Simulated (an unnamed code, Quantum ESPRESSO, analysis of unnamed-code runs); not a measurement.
# Cost and accuracy of the highest mode of the displaced atoms of H_i in AlClO (Pmmn)

How far must the settings be pushed before the highest mode of the displaced atoms of H_i (+1) in AlClO (Pmmn) settles, and what does each step cost?

Plane-wave PAW DFT in the unnamed code at the zone centre of each supercell. After a relaxation a few atoms at the defect (those nearest to its light atom or its centre) are displaced, the others held, and the harmonic modes are solved. Times come from shared hosts of several kinds and count the displaced-atom runs alone. These are calculated values, not measurements.

Starting site of the defect: antibonding, by Cl. In the base set-up the atom that carries the highest mode (H) ends with Cl at 1.54, Cl at 1.62, O at 2.75 and O at 2.75 Å as nearest neighbours. The structures are local minima reached from one kind of start; other sites or distortions can lie lower, and none is compared here.

## (1) Size of the cell

Images of the defect overlap, and the zone centre samples the host's bands coarsely; both fade as cells grow, though unevenly, since the sampling depends on the cell's shape. All at PBEsol, 420 eV.

| host atoms (repeat) | highest modes (cm⁻¹) | highest lies on | atoms displaced | wall time × threads | note |
| --- | --- | --- | --- | --- | --- |
| 36 (7.9 Å) | 993, 846, 814 | H37, share 0.96 | 5 | 45 s × 4 |  |
| 48 (8.3 Å) | 986, 847, 813 | H49, share 0.95 | 5 | 57 s × 4 |  |
| 96 (9.6 Å) | 953, 846, 821 | H97, share 0.94 | 5 | 3.4 min × 4 |  |
| 144 (10.9 Å) | 999, 842, 814 | H145, share 0.95 | 5 | 9.9 min × 4 |  |
| 240 (15.7 Å) | 984, 849, 821 | H241, share 0.94 | 5 | 60 min × 4 |  |

Over cells of 36 to 240 atoms the highest mode of the displaced atoms lies between 953 and 999 cm⁻¹, ends at 984 and is still moving by 15 cm⁻¹ between the last two steps. It doesn't move in one direction.

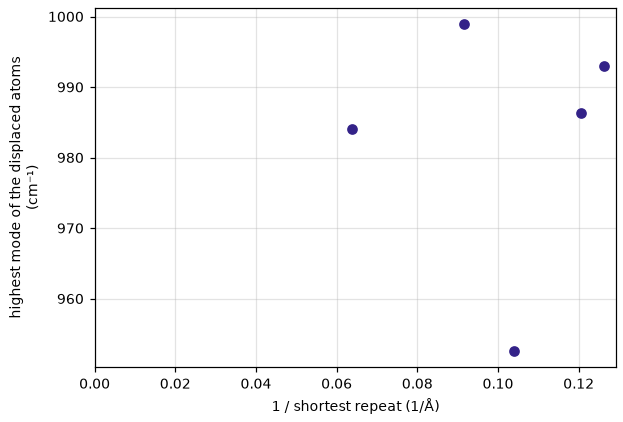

The highest mode of the displaced atoms against the inverse repeat of the cell.

## (2) Plane-wave cutoff

The host’s cell is kept, and all else is run anew at each cutoff; differences of energies settle sooner than total energies. 48 host atoms, PBEsol.

| cutoff (eV) | highest modes (cm⁻¹) | highest lies on | atoms displaced | wall time × threads | note |
| --- | --- | --- | --- | --- | --- |
| 340 | 997, 848, 812 | H49, share 0.95 | 5 | 42 s × 4 |  |
| 420 | 986, 847, 813 | H49, share 0.95 | 5 | 57 s × 4 |  |
| 520 | 990, 846, 813 | H49, share 0.95 | 5 | 57 s × 4 |  |
| 700 | 1010, 845, 811 | H49, share 0.95 | 5 | 2.7 min × 4 |  |

Against the cutoff it is still moving by 19 cm⁻¹ between the last two steps. The lowest cutoff compared, 340 eV, is off by 13 cm⁻¹.

## (3) Functional

Each functional has its own host cell and relaxed structures. 48 host atoms.

| functional | highest modes (cm⁻¹) | highest lies on | atoms displaced | wall time × threads | note |
| --- | --- | --- | --- | --- | --- |
| LDA | 977, 835, 806 | H49, share 0.95 | 5 | 16 s × 4 |  |
| PBEsol | 986, 847, 813 | H49, share 0.95 | 5 | 57 s × 4 |  |

The functionals span 9 cm⁻¹, from LDA (977) to PBEsol (986).

## (4) Another program

The same cell of 48 host atoms and the same functional (PBEsol) in Quantum ESPRESSO 7.5, with its own relaxed host cell, other potentials and other cutoffs, and force constants from separate displaced runs.

| program, potentials | highest modes (cm⁻¹) | highest lies on | atoms displaced | wall time × threads | note |
| --- | --- | --- | --- | --- | --- |
| unnamed code, own PAW | 986, 847, 813 | H49, share 0.95 | 5 | 57 s × 4 |  |
| Quantum ESPRESSO, PseudoDojo 0.4.1 SR PBEsol standard, 84 Ry | 1093, 838, 804 | H49, share 0.95 | 5 | – |  |

The other program lies 106 cm⁻¹ from the unnamed code; potentials, lattice constants, where each relaxation ended and which atoms were displaced all go into that.

## (5) Number of displaced atoms

A local mode needs only the atoms that take part in it. 48 host atoms, PBEsol.

| asked for | highest modes (cm⁻¹) | highest lies on | atoms displaced | wall time × threads | note |
| --- | --- | --- | --- | --- | --- |
| 1 | 966, 840, 807 | H49, share 1.00 | 1 | 18 s × 4 |  |
| 2 | 977, 844, 810 | H49, share 0.97 | 2 | 38 s × 4 |  |
| 4 | 984, 847, 813 | H49, share 0.96 | 4 | 65 s × 4 |  |
| 5 | 986, 847, 813 | H49, share 0.95 | 5 | 57 s × 4 |  |
| 8 | 1011, 848, 815 | H49, share 0.90 | 8 | 2 min × 4 |  |
| 14 | 1024, 849, 816 | H49, share 0.87 | 14 | 3.5 min × 4 |  |

Against the number of displaced atoms the highest mode is still moving by 13 cm⁻¹ between the last two steps. The lower modes can settle later.

## (6) Outcome

| Property | Result |
| --- | --- |
| highest mode of the displaced atoms, largest cell compared (240 atoms, PBEsol) | 984 cm⁻¹ |
| spread over the cutoffs | 23 cm⁻¹ |
| spread over these functionals | 9 cm⁻¹ |
| largest distance of the other program from the unnamed code | 106 cm⁻¹ |

Among the rows shown, the highest mode of the displaced atoms spans, largest first: program and potentials (106 cm⁻¹), the number of displaced atoms (58 cm⁻¹), the cell (size and shape) (46 cm⁻¹), the cutoff (23 cm⁻¹) and the local or semilocal functional (9 cm⁻¹). Each range rests on a few rows, one of which can set it, so near ranges are not ranked by this. Harmonic modes with the far atoms held. The modes aren't set against the host's spectrum here; a mode inside it is discrete only because the far atoms are held. 2 more set-ups of this series ran and are not shown (cutoff 280, program GBRV 1.5 PBEsol): failed, did not pass the tests of state used here, repeated a row, stood alone in its kind, or finished and is held back. With them the ranges can be wider and the order can change.

Wall times in the study that this comes from, which may hold more runs than are used here, on shared hosts:

| program | run | level | formula | atoms | charge | k-mesh | cutoff | hardware | runs | wall time |
| --- | --- | --- | --- | --- | --- | --- | --- | --- | --- | --- |
| unnamed code | SCF | PBEsol | AlClO | 6 to 144 | 0 | 1×1×1 to 9×8×4 | 420 eV | 4 threads of AMD EPYC 9R14 (Zen 4) | 3 | 0.97 to 13 s each |
| unnamed code | relaxation of atoms | PBEsol | AlClO; Al48HCl48O48 | 12 to 145 | 0 to +1 | 1×1×1 to 2×3×2 | 420 eV | 4 threads of AMD EPYC 9R14 (Zen 4) | 4 | 1.6 s to 7.2 min each |
| unnamed code | write-host-input (post-processing) | PBEsol | AlClO | 6 | 0 | – | – | 4 threads of AMD EPYC 9R14 (Zen 4) | 1 | 0.36 s |
| unnamed code | SCF, from a saved state | PBEsol | Al48HCl48O48 | 145 | +1 | 1×1×1 | 420 eV | 4 threads of AMD EPYC 9R14 (Zen 4) | 1 | 19 s |
| unnamed code | SCF, from a saved state | PBEsol, spin-polarised | Al48HCl48O48 | 145 | 0 | 1×1×1 | 420 eV | 4 threads of AMD EPYC 9R14 (Zen 4) | 1 | 74 s |
| unnamed code | SCF and bands | PBEsol | AlClO | 6 | 0 | 9×8×4 | 420 eV | 4 threads of AMD EPYC 9R14 (Zen 4) | 1 | 5 s |
| unnamed code | place-levels (post-processing) | PBEsol | Al48HCl48O48 | 145 | 0 | – | – | 4 threads of AMD EPYC 9R14 (Zen 4) | 1 | 0.21 s |
| unnamed code | phonons of some atoms, from a saved state | PBEsol | Al48HCl48O48 | 145 | +1 | 1×1×1 | 420 eV | 4 threads of AMD EPYC 9R14 (Zen 4) | 1 | 9.9 min |
| unnamed code | cell relaxation | LDA | AlClO | 6 | 0 | 9×8×4 | 420 eV | 4 threads of Intel Xeon Platinum 8488C (Sapphire Rapids) | 1 | 16 s |
| unnamed code | DFPT phonons | PBEsol | AlClO | 6 | 0 | 8×7×3 | 420 eV | 4 threads of Intel Xeon Platinum 8488C (Sapphire Rapids) | 1 | 35 s |
| unnamed code | SCF | LDA | AlClO | 6 to 48 | 0 | 1×1×1 to 9×8×4 | 420 eV | 4 threads of Intel Xeon Platinum 8488C (Sapphire Rapids) | 2 | 1.1 to 1.2 s each |
| unnamed code | relaxation of atoms | LDA | AlClO | 48 | 0 | 1×1×1 | 420 eV | 4 threads of Intel Xeon Platinum 8488C (Sapphire Rapids) | 1 | 5.9 s |
| unnamed code | cell relaxation | PBEsol | AlClO | 6 | 0 | 9×8×4 | 420 eV | 4 threads of Intel Xeon Platinum 8259CL at 2.50GHz (Skylake/Cascade Lake) | 1 | 28 s |
| unnamed code | SCF | PBEsol | AlClO | 6 to 48 | 0 | 1×1×1 to 9×8×4 | 340 eV to 420 eV | 4 threads of Intel Xeon Platinum 8259CL at 2.50GHz (Skylake/Cascade Lake) | 4 | 0.74 to 1.9 s each |
| unnamed code | relaxation of atoms | PBEsol | AlClO; Al16HCl16O16 | 12 to 49 | 0 to +1 | 1×1×1 to 2×2×1 | 340 eV to 420 eV | 4 threads of Intel Xeon Platinum 8259CL at 2.50GHz (Skylake/Cascade Lake) | 6 | 1.3 to 63 s each |
| unnamed code | write-host-input (post-processing) | PBEsol | AlClO | 6 | 0 | – | – | 4 threads of Intel Xeon Platinum 8259CL at 2.50GHz (Skylake/Cascade Lake) | 3 | 0.54 to 0.59 s each |
| unnamed code | SCF, from a saved state | PBEsol | Al16HCl16O16 | 49 | +1 | 1×1×1 | 340 eV to 420 eV | 4 threads of Intel Xeon Platinum 8259CL at 2.50GHz (Skylake/Cascade Lake) | 2 | 3 to 4.7 s each |
| unnamed code | SCF, from a saved state | PBEsol, spin-polarised | Al16HCl16O16 | 49 | 0 | 1×1×1 | 340 eV to 420 eV | 4 threads of Intel Xeon Platinum 8259CL at 2.50GHz (Skylake/Cascade Lake) | 2 | 7.5 to 10 s each |
| unnamed code | SCF and bands | PBEsol | AlClO | 6 | 0 | 9×8×4 | 340 eV to 420 eV | 4 threads of Intel Xeon Platinum 8259CL at 2.50GHz (Skylake/Cascade Lake) | 2 | 5.3 to 7 s each |
| unnamed code | place-levels (post-processing) | PBEsol | Al16HCl16O16 | 49 | 0 | – | – | 4 threads of Intel Xeon Platinum 8259CL at 2.50GHz (Skylake/Cascade Lake) | 2 | 0.2 to 0.21 s each |
| unnamed code | DFPT phonons | PBEsol | AlClO | 6 | 0 | 7×6×3 | 340 eV | 4 threads of Intel Xeon Platinum 8259CL at 2.50GHz (Skylake/Cascade Lake) | 1 | 37 s |
| unnamed code | phonons of some atoms, from a saved state | PBEsol | Al16HCl16O16 | 49 | +1 | 1×1×1 | 340 eV to 420 eV | 4 threads of Intel Xeon Platinum 8259CL at 2.50GHz (Skylake/Cascade Lake) | 6 | 18 s to 3.5 min each |
| unnamed code | SCF | PBEsol | AlClO | 6 to 48 | 0 | 1×1×1 to 9×8×4 | 420 eV | 4 threads of Intel Xeon Platinum 8375C at 2.90GHz (Ice Lake) | 3 | 0.6 to 1.4 s each |
| unnamed code | relaxation of atoms | PBEsol | AlClO; Al16HCl16O16 | 12 to 49 | 0 to +1 | 1×1×1 to 2×2×1 | 420 eV | 4 threads of Intel Xeon Platinum 8375C at 2.90GHz (Ice Lake) | 4 | 0.98 to 45 s each |
| unnamed code | SCF, from a saved state | PBEsol | Al16HCl16O16 | 49 | +1 | 1×1×1 | 420 eV | 4 threads of Intel Xeon Platinum 8375C at 2.90GHz (Ice Lake) | 1 | 2.3 s |
| unnamed code | SCF, from a saved state | PBEsol, spin-polarised | Al16HCl16O16 | 49 | 0 | 1×1×1 | 420 eV | 4 threads of Intel Xeon Platinum 8375C at 2.90GHz (Ice Lake) | 1 | 6.8 s |
| unnamed code | write-host-input (post-processing) | PBEsol | AlClO | 6 | 0 | – | – | 4 threads of Intel Xeon Platinum 8375C at 2.90GHz (Ice Lake) | 1 | 0.32 s |
| unnamed code | SCF and bands | PBEsol | AlClO | 6 | 0 | 9×8×4 | 420 eV | 4 threads of Intel Xeon Platinum 8375C at 2.90GHz (Ice Lake) | 1 | 5.5 s |
| unnamed code | place-levels (post-processing) | PBEsol | Al16HCl16O16 | 49 | 0 | – | – | 4 threads of Intel Xeon Platinum 8375C at 2.90GHz (Ice Lake) | 1 | 0.13 s |
| unnamed code | phonons of some atoms, from a saved state | PBEsol | Al16HCl16O16 | 49 | +1 | 1×1×1 | 420 eV | 4 threads of Intel Xeon Platinum 8375C at 2.90GHz (Ice Lake) | 1 | 57 s |
| unnamed code | relaxation of atoms | LDA | Al16HCl16O16; AlClO | 12 to 49 | 0 to +1 | 1×1×1 to 2×2×1 | 420 eV | 4 threads of AMD EPYC 9R45 (Zen 5) | 2 | 0.81 to 23 s each |
| unnamed code | write-host-input (post-processing) | LDA | AlClO | 6 | 0 | – | – | 4 threads of AMD EPYC 9R45 (Zen 5) | 2 | 0.2 to 0.23 s each |
| unnamed code | SCF | LDA | Al16HCl16O16; AlClO | 12 to 49 | 0 to +1 | 1×1×1 to 2×2×1 | 420 eV | 4 threads of AMD EPYC 9R45 (Zen 5) | 2 | 0.29 to 1.8 s each |
| unnamed code | SCF | LDA, spin-polarised | Al16HCl16O16 | 49 | 0 | 1×1×1 | 420 eV | 4 threads of AMD EPYC 9R45 (Zen 5) | 1 | 3.2 s |
| unnamed code | SCF and bands | LDA | AlClO | 6 | 0 | 9×8×4 | 420 eV | 4 threads of AMD EPYC 9R45 (Zen 5) | 1 | 2.1 s |
| unnamed code | place-levels (post-processing) | LDA | Al16HCl16O16 | 49 | 0 | – | – | 4 threads of AMD EPYC 9R45 (Zen 5) | 1 | 0.11 s |
| unnamed code | phonons of some atoms, from a saved state | LDA | Al16HCl16O16 | 49 | +1 | 1×1×1 | 420 eV | 4 threads of AMD EPYC 9R45 (Zen 5) | 1 | 16 s |
| unnamed code | SCF | PBEsol | AlClO | 6 to 48 | 0 | 1×1×1 to 9×8×4 | 700 eV | 4 threads of Intel Xeon Platinum 8124M at 3.00GHz (Skylake/Cascade Lake) | 3 | 1.9 to 4.2 s each |
| unnamed code | relaxation of atoms | PBEsol | AlClO; Al16HCl16O16 | 12 to 49 | 0 to +1 | 1×1×1 to 2×2×1 | 700 eV | 4 threads of Intel Xeon Platinum 8124M at 3.00GHz (Skylake/Cascade Lake) | 4 | 3 s to 1.9 min each |
| unnamed code | SCF, from a saved state | PBEsol | Al16HCl16O16 | 49 | +1 | 1×1×1 | 700 eV | 4 threads of Intel Xeon Platinum 8124M at 3.00GHz (Skylake/Cascade Lake) | 1 | 6.4 s |
| unnamed code | SCF, from a saved state | PBEsol, spin-polarised | Al16HCl16O16 | 49 | 0 | 1×1×1 | 700 eV | 4 threads of Intel Xeon Platinum 8124M at 3.00GHz (Skylake/Cascade Lake) | 1 | 19 s |
| unnamed code | write-host-input (post-processing) | PBEsol | AlClO | 6 | 0 | – | – | 4 threads of Intel Xeon Platinum 8124M at 3.00GHz (Skylake/Cascade Lake) | 1 | 0.51 s |
| unnamed code | SCF and bands | PBEsol | AlClO | 6 | 0 | 9×8×4 | 700 eV | 4 threads of Intel Xeon Platinum 8124M at 3.00GHz (Skylake/Cascade Lake) | 1 | 20 s |
| unnamed code | phonons of some atoms, from a saved state | PBEsol | Al16HCl16O16 | 49 | +1 | 1×1×1 | 700 eV | 4 threads of Intel Xeon Platinum 8124M at 3.00GHz (Skylake/Cascade Lake) | 1 | 2.7 min |
| unnamed code | SCF | PBEsol | AlClO | 6 to 48 | 0 | 1×1×1 to 9×8×4 | 520 eV | 4 threads of Intel Xeon Platinum 8559C (Emerald Rapids) | 3 | 0.61 to 2.5 s each |
| unnamed code | relaxation of atoms | PBEsol | AlClO; Al16HCl16O16 | 12 to 49 | 0 to +1 | 1×1×1 to 2×2×1 | 520 eV | 4 threads of Intel Xeon Platinum 8559C (Emerald Rapids) | 4 | 0.97 to 43 s each |
| unnamed code | SCF, from a saved state | PBEsol | Al16HCl16O16 | 49 | +1 | 1×1×1 | 520 eV | 4 threads of Intel Xeon Platinum 8559C (Emerald Rapids) | 1 | 2.3 s |
| unnamed code | SCF, from a saved state | PBEsol, spin-polarised | Al16HCl16O16 | 49 | 0 | 1×1×1 | 520 eV | 4 threads of Intel Xeon Platinum 8559C (Emerald Rapids) | 1 | 6.9 s |
| unnamed code | SCF and bands | PBEsol | AlClO | 6 | 0 | 9×8×4 | 520 eV | 4 threads of Intel Xeon Platinum 8559C (Emerald Rapids) | 1 | 5.7 s |
| unnamed code | place-levels (post-processing) | PBEsol | Al16HCl16O16 | 49 | 0 | – | – | 4 threads of Intel Xeon Platinum 8559C (Emerald Rapids) | 1 | 0.13 s |
| unnamed code | phonons of some atoms, from a saved state | PBEsol | Al16HCl16O16 | 49 | +1 | 1×1×1 | 520 eV | 4 threads of Intel Xeon Platinum 8559C (Emerald Rapids) | 1 | 57 s |
| unnamed code | SCF | PBEsol | AlClO | 6 to 240 | 0 | 1×1×1 to 9×8×4 | 420 eV | 4 threads of Arm Neoverse V2 | 4 | 1.5 to 78 s each |
| unnamed code | relaxation of atoms | PBEsol | AlClO; Al80HCl80O80; Al12HCl12O12 | various | 0 to +1 | 1×1×1 to 1×2×2 | 420 eV | 4 threads of Arm Neoverse V2 | 6 | 3 s to 43 min each |
| unnamed code | write-host-input (post-processing) | PBEsol | AlClO | 6 | 0 | – | – | 4 threads of Arm Neoverse V2 | 4 | 0.28 to 0.41 s each |
| unnamed code | SCF, from a saved state | PBEsol | Al80HCl80O80; Al12HCl12O12 | 37 to 241 | +1 | 1×1×1 to 2×2×2 | 420 eV | 4 threads of Arm Neoverse V2 | 2 | 16 s to 1.8 min each |
| unnamed code | SCF, from a saved state | PBEsol, spin-polarised | Al80HCl80O80; Al12HCl12O12 | 37 to 241 | 0 | 1×1×1 to 2×2×2 | 420 eV | 4 threads of Arm Neoverse V2 | 2 | 35 s to 5.8 min each |
| unnamed code | SCF and bands | PBEsol | AlClO | 6 | 0 | 9×8×4 | 420 eV | 4 threads of Arm Neoverse V2 | 3 | 6.2 to 6.5 s each |
| unnamed code | place-levels (post-processing) | PBEsol | Al80HCl80O80; Al12HCl12O12 | 37 to 241 | 0 | – | – | 4 threads of Arm Neoverse V2 | 3 | 0.06 to 0.29 s each |
| unnamed code | DFPT phonons | PBEsol | AlClO | 6 | 0 | 7×6×3 | 420 eV | 4 threads of Arm Neoverse V2 | 1 | 44 s |
| unnamed code | phonons of some atoms, from a saved state | PBEsol | Al80HCl80O80; Al12HCl12O12 | 37 to 241 | +1 | 1×1×1 | 420 eV | 4 threads of Arm Neoverse V2 | 2 | 45 s to 60 min each |
| unnamed code | SCF | PBEsol | AlClO | 6 to 36 | 0 | 1×1×1 to 9×8×4 | 420 eV | 4 threads of Intel Xeon 6975P-C (Granite Rapids) | 2 | 1.2 to 1.4 s each |
| unnamed code | relaxation of atoms | PBEsol | AlClO | 36 | 0 | 1×1×1 | 420 eV | 4 threads of Intel Xeon 6975P-C (Granite Rapids) | 1 | 5.1 s |
| unnamed code | SCF | PBEsol | AlClO | 6 to 96 | 0 | 1×1×1 to 9×8×4 | 420 eV | 4 threads of Intel Xeon Platinum 8488C (Sapphire Rapids) | 3 | 0.79 to 6.8 s each |
| unnamed code | relaxation of atoms | PBEsol | AlClO; Al32HCl32O32 | 12 to 97 | 0 to +1 | 1×1×1 to 2×2×2 | 420 eV | 4 threads of Intel Xeon Platinum 8488C (Sapphire Rapids) | 4 | 1.7 s to 3.1 min each |
| unnamed code | write-host-input (post-processing) | PBEsol | AlClO | 6 | 0 | – | – | 4 threads of Intel Xeon Platinum 8488C (Sapphire Rapids) | 2 | 0.34 to 0.35 s each |
| unnamed code | SCF, from a saved state | PBEsol | Al32HCl32O32 | 97 | +1 | 1×1×1 | 420 eV | 4 threads of Intel Xeon Platinum 8488C (Sapphire Rapids) | 1 | 7.2 s |
| unnamed code | SCF, from a saved state | PBEsol, spin-polarised | Al32HCl32O32 | 97 | 0 | 1×1×1 | 420 eV | 4 threads of Intel Xeon Platinum 8488C (Sapphire Rapids) | 1 | 27 s |
| unnamed code | SCF and bands | PBEsol | AlClO | 6 | 0 | 9×8×4 | 420 eV | 4 threads of Intel Xeon Platinum 8488C (Sapphire Rapids) | 1 | 5.2 s |
| unnamed code | place-levels (post-processing) | PBEsol | Al32HCl32O32 | 97 | 0 | – | – | 4 threads of Intel Xeon Platinum 8488C (Sapphire Rapids) | 1 | 0.16 s |
| unnamed code | phonons of some atoms, from a saved state | PBEsol | Al32HCl32O32 | 97 | +1 | 1×1×1 | 420 eV | 4 threads of Intel Xeon Platinum 8488C (Sapphire Rapids) | 1 | 3.4 min |

Each time is that of one step. Some steps read the files of earlier runs, which need not all be listed here.

[Hosts, paths, dates, database ids (printed as entryN), source tags and the programs' standing remarks are cut or masked in the printed files.]
